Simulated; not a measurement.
# Ca2AlO2: from a guess to a relaxed structure, part 2 of 3

The task: take a trial cell of Ca2AlO2 to zero force and stress.

DFT PBE, scalar-relativistic, plane waves, PAW. The steps go on from the part before.

### Step 4. Rough relaxation on the coarse mesh

input.yaml reads:

```yaml
crystal:
  lattice:
    - [3.60320506, 0.0, 0.0]
    - [-1.80160253, 3.12046712, 0.0]
    - [0.0, 0.0, 6.39727783]
  atoms:
    - { symbol: Ca, position: [0.33333333, 0.66666667, 0.79120404] }
    - { symbol: Ca, position: [0.66666667, 0.33333333, 0.20879596] }
    - { symbol: Al, position: [0.0, 0.0, 0.5] }
    - { symbol: O, position: [0.33333333, 0.66666667, 0.12524197] }
    - { symbol: O, position: [0.66666667, 0.33333333, 0.87475803] }
basis:
  ecutwfc: 420
kpoints:
  mp_grid: { grid: [6, 6, 4] }
hamiltonian:
  xc: pbe
scf:
  occupations: { method: gaussian, width: 0.1 }
  lower_state_search: "off"
output:
  forces: true
  stress: true
  eigenvalues: true
relax:
  adjacent_minimum: "off"
  f_tol: 0.04
  max_steps: 70
  cell: { stress_tol: 0.4 }
```

On the command line:

```sh
dft run input.yaml --threads 1 --pin off --max-ram 2560MiB --backend cpu --events-out ev --progress --plain --runs-dir out
```

What it wrote:

```text
Warning: RAYON_NUM_THREADS=1 ignored (pool sized by the plan → 1); use --threads N
Engine: dft, aarch64-unknown-linux-gnu
Pseudopotentials: kind: paw
Pseudopotential: Ca, paw, valence charge 10, recommended cutoff 420 eV (normal), Ca.paw
Pseudopotential: Al, paw, valence charge 3, recommended cutoff 420 eV (normal), Al.paw
Pseudopotential: O, paw, valence charge 6, recommended cutoff 420 eV (normal), O.paw
Functional definition: PBE
  parameter kappa = 0.804
  parameter beta = 0.06672455060314922
  exchange = pbe_x(kappa = kappa, mu = beta*pi^2/3)
  correlation = pbe_c(beta = beta)
Crystal: 5 atoms, lattice volume = 71.929 Å³
Basis set: ecut = 420 eV, 1377 PW (Γ), exchange–correlation on 50×50×90 points (8 copies of the dense FFT grid, shifted against one another)
Bands: 23, of which v1, the nominal top of the filled ones, is band 18 counted from 1 (17 counted from 0)
Symmetry: 12 space group operations
Space group: P-3m1 (ITA 164), of the structure as read, at distance tolerance 4.2e-5 Å
k-points: 24 of 144
Non-local potential: Ca, projectors of the file, l = 0: 3, l = 1: 2, l = 2: 2
Non-local potential: Al, projectors of the file, l = 0: 2, l = 1: 2, l = 2: 1
Non-local potential: O, projectors of the file, l = 0: 2, l = 1: 2, l = 2: 1
PAW form: soft (Blöchl's): semilocal exchange-correlation on the pseudo side does not see the compensation charge
PAW one-centre angular grid: Ca, 110 points (default); XC on 64 Gauss nodes
PAW one-centre angular grid: Al, 110 points (default); XC on 64 Gauss nodes
PAW one-centre angular grid: O, 110 points (default); XC on 64 Gauss nodes
Initial density: superposition of atomic densities (neutral atoms: chi_scale 0, normalization atom), corrected by the library's trained network
Initial wavefunctions: pseudopotential atomic-orbital guess
Functional: x = pbe(κ = 0.804, μ = 0.2195149727645171), c = pbe(β = 0.06672455060314922)
SCF iter   1: F=—  HF=-5307.047474 eV  |F-HF|=—  |Δ(HF+E_count)|=         —  Δρ=8.20e-3  dr2=1.89e-1  ethr=1.77e-3  ⟨swp⟩=7.3  Hψ=2944  notcnv=0
preconditioner: auto → Kerker (q_TF=auto, 2.420 Å⁻¹)  [metal: Δε(μ)=0.086 eV  Ē_g=14.813 eV  σ=0.100 eV  W_gap=0.45  n_scr=22 (ndim 8)  ℏωp=24.4 eV  f_vac=0.008  D(μ)=1.26/eV (n_scr^D=2)]
SCF iter   2: F=—  HF=-5307.030550 eV  |F-HF|=—  |Δ(HF+E_count)|=   1.69e-2  Δρ=4.21e-3  dr2=8.37e-2  ethr=5.39e-4  ⟨swp⟩=1.0  Hψ=745  notcnv=0
preconditioner: auto → Resta (q_TF=auto, 2.420 Å⁻¹)  ε∞=3.7  [insulator: Δε(μ)=0.115 eV  Ē_g=14.763 eV  σ=0.100 eV  W_gap=0.57  n_scr=22 (ndim 8)  ℏωp=24.4 eV  f_vac=0.008  D(μ)=1.11/eV (n_scr^D=2)  ε∞_Penn≈3.7]
SCF iter   3: F=—  HF=-5307.011473 eV  |F-HF|=—  |Δ(HF+E_count)|=   1.91e-2  Δρ=2.18e-3  dr2=1.09e-2  ethr=2.39e-4  ⟨swp⟩=2.4  Hψ=803  notcnv=0
SCF iter   4: F=—  HF=-5307.009176 eV  |F-HF|=—  |Δ(HF+E_count)|=   2.30e-3  Δρ=4.36e-4  dr2=1.74e-4  ethr=3.11e-5  ⟨swp⟩=1.5  Hψ=727  notcnv=0  defer=23
SCF iter   5: F=—  HF=-5307.009203 eV  |F-HF|=—  |Δ(HF+E_count)|=   2.70e-5  Δρ=1.40e-4  dr2=2.07e-5  ethr=4.98e-7  ⟨swp⟩=2.5  Hψ=929  notcnv=0  defer=31
SCF iter   6: F=—  HF=-5307.009053 eV  |F-HF|=—  |Δ(HF+E_count)|=   1.49e-4  Δρ=3.86e-5  dr2=1.36e-6  ethr=5.93e-8  ⟨swp⟩=2.0  Hψ=886  notcnv=0  defer=31
SCF iter   7: F=-5307.009055 eV  HF=-5307.009055 eV  |F-HF|=7.58e-8  |Δ(HF+E_count)|=   1.26e-6  Δρ=9.35e-6  dr2=5.87e-8  ethr=2.86e-10  ⟨swp⟩=7.6  Hψ=3124  notcnv=0
SCF 1 converged in 7 iterations: F = -5307.009055 eV  dr2 = 5.87e-8
relax step   1: F+E_penalty+E_count = -5307.00905473 eV  Δ(F+E_penalty+E_count) = +0.000e0 eV  max|allowed force component| = 2.399e0 eV/Å  Δτ_max = 0.0000 Å  P = +25.411 GPa  Ω = 71.929 Å³  (7 SCF iters, dr2 threshold 1.00e-7 eV, accepted)
Crystal: 5 atoms, lattice volume = 81.812 Å³
Basis set: ecut = 420 eV, 1619 PW (Γ), exchange–correlation on 50×50×90 points (8 copies of the dense FFT grid, shifted against one another)
Initial density: handed on by an earlier stage of this run
Initial wavefunctions: those handed on with the density
SCF iter   1: F=—  HF=-5309.524778 eV  |F-HF|=—  |Δ(HF+E_count)|=         —  Δρ=3.32e-2  dr2=2.23e0  ethr=3.10e-3  ⟨swp⟩=7.4  Hψ=2878  notcnv=0
preconditioner: auto → LDOS  [insulator: Δε(μ)=0.148 eV  Ē_g=15.158 eV  σ=0.100 eV  W_gap=0.51  n_scr=22 (ndim 8)  ℏωp=22.9 eV  f_vac=0.010  D(μ)=1.55/eV (n_scr^D=2)  ε∞_Penn≈3.3  β→1.0]
SCF iter   2: F=—  HF=-5309.489754 eV  |F-HF|=—  |Δ(HF+E_count)|=   3.50e-2  Δρ=3.79e-2  dr2=2.06e0  ethr=3.10e-3  ⟨swp⟩=3.3  Hψ=1307  notcnv=0  defer=29
SCF iter   3: F=—  HF=-5308.959048 eV  |F-HF|=—  |Δ(HF+E_count)|=   5.31e-1  Δρ=5.53e-3  dr2=3.47e-2  ethr=3.10e-3  ⟨swp⟩=2.5  Hψ=1176  notcnv=0  defer=29
SCF iter   4: F=—  HF=-5308.953561 eV  |F-HF|=—  |Δ(HF+E_count)|=   5.49e-3  Δρ=3.16e-3  dr2=1.05e-2  ethr=9.91e-5  ⟨swp⟩=2.3  Hψ=984  notcnv=0  defer=29
SCF iter   5: F=—  HF=-5308.950437 eV  |F-HF|=—  |Δ(HF+E_count)|=   3.12e-3  Δρ=8.37e-4  dr2=5.71e-4  ethr=3.00e-5  ⟨swp⟩=2.0  Hψ=893  notcnv=0  defer=29
SCF iter   6: F=—  HF=-5308.950491 eV  |F-HF|=—  |Δ(HF+E_count)|=   5.37e-5  Δρ=3.12e-4  dr2=2.17e-4  ethr=1.63e-6  ⟨swp⟩=2.5  Hψ=913  notcnv=0  defer=29
SCF iter   7: F=—  HF=-5308.949894 eV  |F-HF|=—  |Δ(HF+E_count)|=   5.97e-4  Δρ=9.00e-5  dr2=1.18e-5  ethr=6.21e-7  ⟨swp⟩=2.0  Hψ=659  notcnv=0  defer=29
SCF iter   8: F=-5308.949896 eV  HF=-5308.949896 eV  |F-HF|=8.36e-8  |Δ(HF+E_count)|=   1.78e-6  Δρ=2.02e-5  dr2=3.99e-7  ethr=1.43e-9  ⟨swp⟩=8.8  Hψ=3127  notcnv=0
SCF 2 converged in 8 iterations: F = -5308.949896 eV  dr2 = 3.99e-7
relax step   2: F+E_penalty+E_count = -5308.94989584 eV  Δ(F+E_penalty+E_count) = -1.941e0 eV  max|allowed force component| = 1.111e0 eV/Å  Δτ_max = 0.1633 Å  P = +11.693 GPa  Ω = 81.812 Å³  energy of the carried Pulay correction = -1.953e-2 eV  (8 SCF iters, dr2 threshold 5.00e-7 eV, accepted)
Crystal: 5 atoms, lattice volume = 88.883 Å³
Basis set: ecut = 420 eV, 1751 PW (Γ), exchange–correlation on 50×50×90 points (8 copies of the dense FFT grid, shifted against one another)
iter 1 solved again at ethr=8.72e-4 eV; its pass at ethr=3.10e-3 eV (dr2=3.05e-1 eV) is discarded
SCF iter   1: F=—  HF=-5309.571930 eV  |F-HF|=—  |Δ(HF+E_count)|=         —  Δρ=1.32e-2  dr2=3.05e-1  ethr=8.72e-4  ⟨swp⟩=1.0  Hψ=3575  notcnv=0
preconditioner: auto → LDOS  [metal: Δε(μ)=0.040 eV  Ē_g=14.747 eV  σ=0.100 eV  W_gap=0.22  n_scr=22 (ndim 8)  ℏωp=21.9 eV  f_vac=0.011  D(μ)=1.33/eV (n_scr^D=2)  β→1.0]
SCF iter   2: F=—  HF=-5309.584895 eV  |F-HF|=—  |Δ(HF+E_count)|=   1.30e-2  Δρ=1.45e-2  dr2=3.29e-1  ethr=8.71e-4  ⟨swp⟩=3.2  Hψ=1142  notcnv=0
preconditioner: auto → Resta (q_TF=auto, 2.336 Å⁻¹)  ε∞=3.3  [insulator: Δε(μ)=0.119 eV  Ē_g=14.502 eV  σ=0.100 eV  W_gap=0.53  n_scr=22 (ndim 8)  ℏωp=21.9 eV  f_vac=0.007  D(μ)=1.83/eV (n_scr^D=10)  ε∞_Penn≈3.3  β→0.5]
SCF iter   3: F=—  HF=-5309.489431 eV  |F-HF|=—  |Δ(HF+E_count)|=   9.55e-2  Δρ=2.38e-3  dr2=3.72e-3  ethr=8.71e-4  ⟨swp⟩=2.0  Hψ=1135  notcnv=0  defer=29
SCF iter   4: F=—  HF=-5309.489030 eV  |F-HF|=—  |Δ(HF+E_count)|=   4.01e-4  Δρ=6.44e-4  dr2=4.71e-4  ethr=1.06e-5  ⟨swp⟩=2.5  Hψ=878  notcnv=0  defer=29
SCF iter   5: F=—  HF=-5309.488923 eV  |F-HF|=—  |Δ(HF+E_count)|=   1.07e-4  Δρ=1.45e-4  dr2=3.17e-5  ethr=1.35e-6  ⟨swp⟩=2.1  Hψ=693  notcnv=0  defer=29
SCF iter   6: F=—  HF=-5309.488929 eV  |F-HF|=—  |Δ(HF+E_count)|=   5.86e-6  Δρ=3.20e-5  dr2=1.72e-6  ethr=9.04e-8  ⟨swp⟩=2.0  Hψ=855  notcnv=0  defer=29
SCF iter   7: F=-5309.488930 eV  HF=-5309.488929 eV  |F-HF|=9.84e-8  |Δ(HF+E_count)|=   5.50e-7  Δρ=9.68e-6  dr2=1.27e-7  ethr=1.43e-9  ⟨swp⟩=9.1  Hψ=2868  notcnv=0
SCF 3 converged in 7 iterations: F = -5309.488930 eV  dr2 = 1.27e-7
relax step   3: F+E_penalty+E_count = -5309.48892951 eV  Δ(F+E_penalty+E_count) = -5.390e-1 eV  max|allowed force component| = 3.888e-1 eV/Å  Δτ_max = 0.0783 Å  P = +4.416 GPa  Ω = 88.883 Å³  energy of the carried Pulay correction = -3.203e-2 eV  (7 SCF iters, dr2 threshold 5.00e-7 eV, accepted)
[... from here on, the SCF cycles and remarks between the steps are left out ...]
relax step   4: F+E_penalty+E_count = -5309.63874583 eV  Δ(F+E_penalty+E_count) = -1.498e-1 eV  max|allowed force component| = 8.887e-2 eV/Å  Δτ_max = 0.0443 Å  P = +0.820 GPa  Ω = 93.560 Å³  energy of the carried Pulay correction = -3.973e-2 eV  (6 SCF iters, dr2 threshold 5.00e-7 eV, accepted)
relax step   5: F+E_penalty+E_count = -5309.65982630 eV  Δ(F+E_penalty+E_count) = -2.108e-2 eV  max|allowed force component| = 4.554e-2 eV/Å  Δτ_max = 0.0177 Å  P = -0.158 GPa  Ω = 95.337 Å³  energy of the carried Pulay correction = -4.254e-2 eV  (6 SCF iters, dr2 threshold 5.00e-7 eV, accepted)
relax step   6: F+E_penalty+E_count = -5309.66062805 eV  Δ(F+E_penalty+E_count) = -8.017e-4 eV  max|allowed force component| = 2.548e-2 eV/Å  Δτ_max = 0.0046 Å  P = -0.026 GPa  Ω = 95.191 Å³  energy of the carried Pulay correction = -4.231e-2 eV  (6 SCF iters, dr2 threshold 1.30e-7 eV, accepted)
relax step   7: F+E_penalty+E_count = -5309.90195066 eV  Δ(F+E_penalty+E_count) = -2.413e-1 eV  max|allowed force component| = 1.378e-2 eV/Å  Δτ_max = 0.0000 Å  P = +2.834 GPa  Ω = 95.191 Å³  stress off target by 4.72e0 GPa  SCF on the basis re-selected at this cell (its energy is not comparable with the rows above)  (7 SCF iters)
relax step   8: F+E_penalty+E_count = -5309.98045219 eV  Δ(F+E_penalty+E_count) = -7.850e-2 eV  max|allowed force component| = 1.033e-1 eV/Å  Δτ_max = 0.0318 Å  P = +0.612 GPa  Ω = 100.310 Å³  energy of the carried Pulay correction = -9.917e-3 eV  (6 SCF iters, dr2 threshold 5.00e-7 eV, accepted)
relax step   9: F+E_penalty+E_count = -5309.99729531 eV  Δ(F+E_penalty+E_count) = -1.684e-2 eV  max|allowed force component| = 6.928e-2 eV/Å  Δτ_max = 0.0476 Å  P = +0.056 GPa  Ω = 104.323 Å³  energy of the carried Pulay correction = -2.095e-2 eV  (8 SCF iters, dr2 threshold 5.00e-7 eV, accepted)
relax step  10: F+E_penalty+E_count = -5309.99742534 eV  Δ(F+E_penalty+E_count) = -1.300e-4 eV  max|allowed force component| = 1.836e-2 eV/Å  Δτ_max = 0.0051 Å  P = -0.019 GPa  Ω = 104.575 Å³  energy of the carried Pulay correction = -2.175e-2 eV  (7 SCF iters, dr2 threshold 3.00e-7 eV, accepted)
relax step  11: F+E_penalty+E_count = -5310.03190093 eV  Δ(F+E_penalty+E_count) = -3.448e-2 eV  max|allowed force component| = 1.642e-2 eV/Å  Δτ_max = 0.0000 Å  P = +0.160 GPa  Ω = 104.575 Å³  stress off target by 5.69e-1 GPa  SCF on the basis re-selected at this cell (its energy is not comparable with the rows above)  (7 SCF iters)
relax step  12: F+E_penalty+E_count = -5310.03356768 eV  Δ(F+E_penalty+E_count) = -1.667e-3 eV  max|allowed force component| = 4.392e-3 eV/Å  Δτ_max = 0.0114 Å  P = +0.088 GPa  Ω = 105.764 Å³  energy of the carried Pulay correction = -1.756e-3 eV  (6 SCF iters, dr2 threshold 5.00e-7 eV, accepted)
iter 1 solved again at ethr=2.92e-7 eV; its pass at ethr=3.10e-3 eV (dr2=1.02e-4 eV) is discarded
SCF iter   1: F=—  HF=-5310.035529 eV  |F-HF|=—  |Δ(HF+E_count)|=         —  Δρ=9.89e-5  dr2=1.54e-6  ethr=2.92e-7  ⟨swp⟩=3.0  Hψ=4438  notcnv=0
preconditioner: auto → Kerker (q_TF=auto, 2.269 Å⁻¹)  [metal: Δε(μ)=0.020 eV  Ē_g=5.813 eV  σ=0.100 eV  W_gap=0.11  n_scr=24 (ndim 8)  ℏωp=14.0 eV  f_vac=0.002  D(μ)=1.45/eV (n_scr^D=4)]
SCF iter   2: F=—  HF=-5310.035511 eV  |F-HF|=—  |Δ(HF+E_count)|=   1.87e-5  Δρ=5.00e-5  dr2=6.11e-7  ethr=4.39e-9  ⟨swp⟩=2.0  Hψ=973  notcnv=0
SCF iter   3: F=—  HF=-5310.035524 eV  |F-HF|=—  |Δ(HF+E_count)|=   1.37e-5  Δρ=2.27e-5  dr2=1.97e-7  ethr=1.75e-9  ⟨swp⟩=2.0  Hψ=682  notcnv=0
SCF iter   4: F=—  HF=-5310.035527 eV  |F-HF|=—  |Δ(HF+E_count)|=   3.07e-6  Δρ=3.99e-6  dr2=7.25e-8  ethr=5.64e-10  ⟨swp⟩=2.3  Hψ=797  notcnv=0
SCF iter   5: F=—  HF=-5310.035527 eV  |F-HF|=—  |Δ(HF+E_count)|=   4.45e-8  Δρ=1.81e-6  dr2=1.86e-8  ethr=2.07e-10  ⟨swp⟩=2.3  Hψ=703  notcnv=0
SCF iter   6: F=-5310.035527 eV  HF=-5310.035527 eV  |F-HF|=1.92e-9  |Δ(HF+E_count)|=   1.53e-9  Δρ=7.88e-7  dr2=2.86e-9  ethr=9.14e-12  ⟨swp⟩=2.6  Hψ=2151  notcnv=0
SCF 13 converged in 6 iterations: F = -5310.035527 eV  dr2 = 2.86e-9
relax step  13: F+E_penalty+E_count = -5310.03552747 eV  Δ(F+E_penalty+E_count) = -1.960e-3 eV  max|allowed force component| = 3.903e-3 eV/Å  Δτ_max = 0.0000 Å  P = +0.097 GPa  Ω = 105.764 Å³  stress off target by 2.32e-1 GPa  SCF on the basis re-selected at this cell (its energy is not comparable with the rows above)  (6 SCF iters)
basis re-selected at this cell: Δ(F+E_penalty+E_count) = -1.960e-3 eV, ΔP = +0.009 GPa vs the last step (what re-selecting the basis moved, of the pressure what is left beyond the Pulay correction that the steps carried, after the strain that the cell walked since its last selection, with what the two solves' SCF thresholds leave and, on support functions, any second-order correction that the steps lacked; it is no measure of the basis error at this ecutwfc). This SCF's stress stands 2.32e-1 GPa from its target on what of the cell is left free (relax.cell.stress_tol is 4.00e-1 GPa) and its largest allowed force component is 3.90e-3 eV/Å (relax.f_tol is 4.00e-2 eV/Å): within both
SCF converged after 6 iterations
Free energy (F): -5310.035527 eV
Harris-Foulkes:  -5310.035527 eV  (|F-HF|=1.92e-9)
Internal energy: -5310.028299 eV  (E = F + TS)
E sigma→0 (E₀):  -5310.031913 eV
Entropy (-TS):   -0.007228 eV (-1.446 meV/atom)
Fermi energy:    4.945456 eV
--- Per-component energies (eV) ---
  E_band       = -319.437124
  E_kinetic    = 928.089414
  E_local      = -3741.995723  (includes V_loc(G=0)·N_el)
  E_nonlocal   = 234.987598
  E_hartree    = 1511.163682
  E_xc         = -461.646727
  E_vxc        = -559.302796  (∫ρ·V_xc dr)
  E_paw        = -2499.591556  (= ΣΔE_a)
  E_vpaw       = -203.544666  (= ΣTr[D̂ρ^β])
  E_aug_tail   = 0.004841  (compensation charges beyond the density's cutoff)
  E_ewald      = -1281.039828
  E_smearing   = -0.007228  (= −TS)
  E_closure    = -0.000000  (closes the sum)
  Σ components = -5310.035527   (vs F -5310.035527, Δ=0.00e0)
--- Forces (eV/Å), atoms counted from 1 ---
  atom   1  Ca    -0.00000000     0.00000000     0.00390319
  atom   2  Ca     0.00000000    -0.00000000    -0.00390319
  atom   3  Al     0.00000000    -0.00000000     0.00000000
  atom   4  O      0.00000000     0.00000000     0.00137631
  atom   5  O     -0.00000000    -0.00000000    -0.00137631
  max |Σ_I F_I| component: 5.55e-17 eV/Å
--- Stress (GPa, compression-positive) ---
        0.029649       0.000000      -0.000000
        0.000000       0.029649       0.000000
       -0.000000       0.000000       0.232358
  P = ⅓ Tr σ = 0.0972 GPa (0.972 kbar)
--- Band table (eV; the first three rows and the last of 24) ---
  k-point 0: bands = ["-33.7781", "-33.7101", "-15.2067", "-14.8319", "-14.7911", "-14.7911", "-14.7009", "-14.7009", "-11.4124", "-11.3563", "-0.7426", "2.5221", "2.5221", "2.5703", "2.5923", "2.5923", "2.7026", "5.5264", "8.1745", "9.9830", "9.9830", "10.6913", "10.6913"]
  k-point 1: bands = ["-33.7780", "-33.7101", "-15.2063", "-14.8324", "-14.7911", "-14.7911", "-14.7009", "-14.7009", "-11.4117", "-11.3565", "-0.7712", "2.4415", "2.5216", "2.5216", "2.5925", "2.5925", "3.0770", "5.0852", "8.5984", "9.9770", "9.9770", "10.3973", "10.8130"]
  k-point 2: bands = ["-33.7780", "-33.7101", "-15.2060", "-14.8329", "-14.7911", "-14.7911", "-14.7009", "-14.7009", "-11.4111", "-11.3566", "-0.7988", "2.3987", "2.5209", "2.5209", "2.5926", "2.5926", "3.4934", "4.5589", "9.1892", "9.7872", "9.9721", "9.9721", "10.9978"]
  k-point 23: bands = ["-33.7183", "-33.7183", "-15.5184", "-15.5184", "-14.9744", "-14.8304", "-14.8304", "-14.8146", "-10.5462", "-10.5462", "1.8537", "2.2974", "2.2974", "2.8039", "2.9368", "2.9368", "3.6271", "5.0200", "5.0200", "6.1223", "8.5068", "9.6584", "9.6584"]
--- Relaxed structure (10 steps of the walk, 10 accepted, 3 SCFs on fresh bases) ---
  F+E_penalty+E_count = -5310.03552747 eV   max|allowed force component| = 3.903e-3 eV/Å   (the final SCF, on the basis selected at the relaxed cell)
  cell:  # Å, volume = 105.7642 Å³
    - [3.829986092650986, 1.8382408463724856e-33, 9.717203321508303e-17]
    - [-1.914993046325493, 3.3168652523768545, -6.509291956717951e-18]
    - [1.7252320729270863e-16, 8.62616036463543e-17, 8.325567856481943]
  atoms:
    - { symbol: Ca, position: [0.3333333333333333, 0.6666666666666666, 0.8511948286550648] }
    - { symbol: Ca, position: [0.6666666666666666, 0.3333333333333333, 0.14880517134493518] }
    - { symbol: Al, position: [0.0, 1.5407439555097887e-33, 0.5] }
    - { symbol: O, position: [0.3333333333333333, 0.6666666666666666, 0.13721802356878143] }
    - { symbol: O, position: [0.6666666666666666, 0.3333333333333333, 0.8627819764312185] }
```

Wall time 45 s (1 thread of Arm Neoverse V1, shared host); peak memory 0.37 GiB.

The steps of the relaxation:

| step | energy from step 1 (eV/cell) | largest force component (eV/Å) | pressure (GPa) | volume (Å³) |
| --- | --- | --- | --- | --- |
| 1 | 0.0000 | 2.3990 | 25.41 | 71.93 |
| 2 | -1.9408 | 1.1113 | 11.69 | 81.81 |
| 3 | -2.4799 | 0.3888 | 4.42 | 88.88 |
| 4 | -2.6297 | 0.0889 | 0.82 | 93.56 |
| 5 | -2.6508 | 0.0455 | -0.16 | 95.34 |
| 6 | -2.6516 | 0.0255 | -0.03 | 95.19 |
| 7 | -2.8929 | 0.0138 | 2.83 | 95.19 |
| 8 | -2.9714 | 0.1033 | 0.61 | 100.31 |
| 9 | -2.9882 | 0.0693 | 0.06 | 104.32 |
| 10 | -2.9884 | 0.0184 | -0.02 | 104.58 |
| 11 | -3.0228 | 0.0164 | 0.16 | 104.58 |
| 12 | -3.0245 | 0.0044 | 0.09 | 105.76 |
| 13 | -3.0265 | 0.0039 | 0.10 | 105.76 |

Step 1 is the start. Steps 7, 11, 13 each repeat the geometry before them on a plane-wave basis chosen anew, so the energy can jump there without any move.

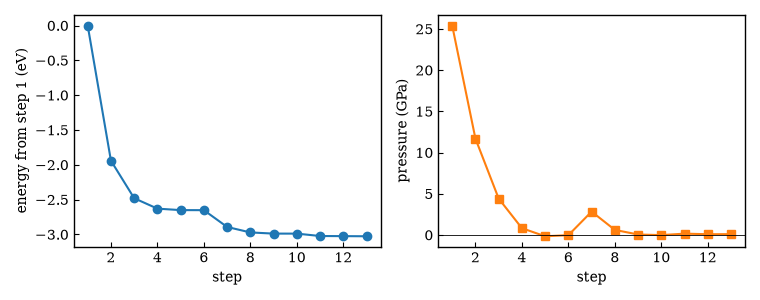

Energy and pressure along the relaxation.

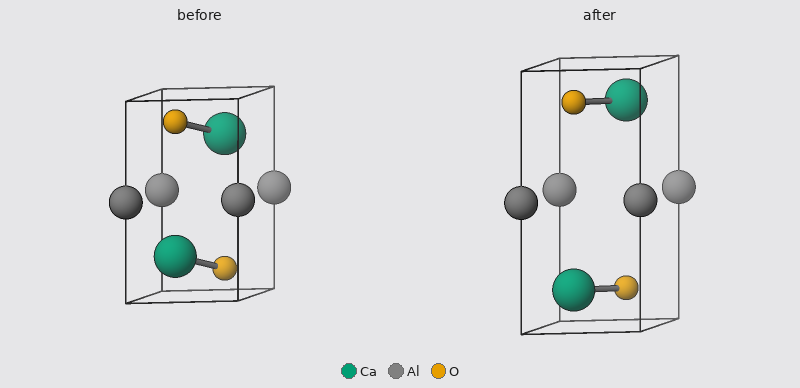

Before and after, at one scale.

|  | before | after | change |
| --- | --- | --- | --- |
| a (Å) | 3.603 | 3.830 | +6.3 % |
| b (Å) | 3.603 | 3.830 | +6.3 % |
| c (Å) | 6.397 | 8.326 | +30.1 % |
| volume (Å³/atom) | 14.39 | 21.15 | +47.0 % |
| shortest distance (Å) | 2.137 | 2.213 | +3.6 % |
| space group (0.01 Å) | P-3m1 | P-3m1 | same |

The run keeps the 12 symmetry operations of the start, so it could not have lowered the symmetry.

### Step 5. Spin check on a coarse mesh

input.yaml reads:

```yaml
crystal:
  lattice:
    - [3.8299860927, 0.0, 0.0]
    - [-1.9149930463, 3.3168652524, 0.0]
    - [0.0, 0.0, 8.3255678565]
  atoms:
    - { symbol: Ca, position: [0.3333333333, 0.6666666667, 0.8511948287] }
    - { symbol: Ca, position: [0.6666666667, 0.3333333333, 0.1488051713] }
    - { symbol: Al, position: [0.0, 0.0, 0.5] }
    - { symbol: O, position: [0.3333333333, 0.6666666667, 0.1372180236], spin: 1.0 }
    - { symbol: O, position: [0.6666666667, 0.3333333333, 0.8627819764], spin: 1.0 }
basis:
  ecutwfc: 420
kpoints:
  mp_grid: { grid: [6, 6, 2] }
hamiltonian:
  xc: pbe
scf:
  occupations: { method: gaussian, width: 0.1 }
  lower_state_search: "off"
output:
  forces: true
  stress: true
  eigenvalues: true
  populations: true
magnetization:
  spin_polarized: true
```

On the command line:

```sh
dft run input.yaml --threads 1 --pin off --max-ram 2560MiB --backend cpu --events-out ev --progress --plain --runs-dir out
```

What it wrote, cut to the lines that bear on the results:

```text
[...]
SCF converged after 18 iterations
Magnetization: 0.0000 μB (17.5000 up, 17.5000 down)
Absolute magnetization: 0.0000 μB (∫|ρ↑−ρ↓|, with the PAW one-centre terms)
Spin contamination: 0.0000 ħ² per cell (⟨S²⟩ above its minimum at these occupations)
[...]
       -0.000000       0.045967      -0.000000
       -0.000000      -0.000000       0.297656
  P = ⅓ Tr σ = 0.1299 GPa (1.299 kbar)
--- Band table (eV; the first three rows and the last of 28) ---
[... band rows left out ...]
[...]
--- Löwdin populations: 5 sites ---
  site symbol       q [e]    m [muB]
     0     Ca      8.3183     0.0000
     1     Ca      8.3183     0.0000
     2     Al      3.1569     0.0000
     3      O      7.2723     0.0000
     4      O      7.2723     0.0000
  spilling = 0.018914 (of n_electrons = 35.000000)
```

Wall time 8.9 s (1 thread of Arm Neoverse V1, shared host); peak memory 0.36 GiB.

Site by site:

| atom | Löwdin electrons |
| --- | --- |
| Ca1 | 8.32 |
| Ca2 | 8.32 |
| Al3 | 3.16 |
| O4 | 7.27 |
| O5 | 7.27 |

The Löwdin counts miss 0.66 of the 35 electrons, which the atomic orbitals do not span, so they are no charges.

The same cell is solved with trial moments on O. The largest site moment that stays is 0.00 μB and the cell's total 0.00 μB. The workflow keeps spin only above 0.25 μB on a site, so the next run goes without spin.

(Part 2 of 3 ends here.)
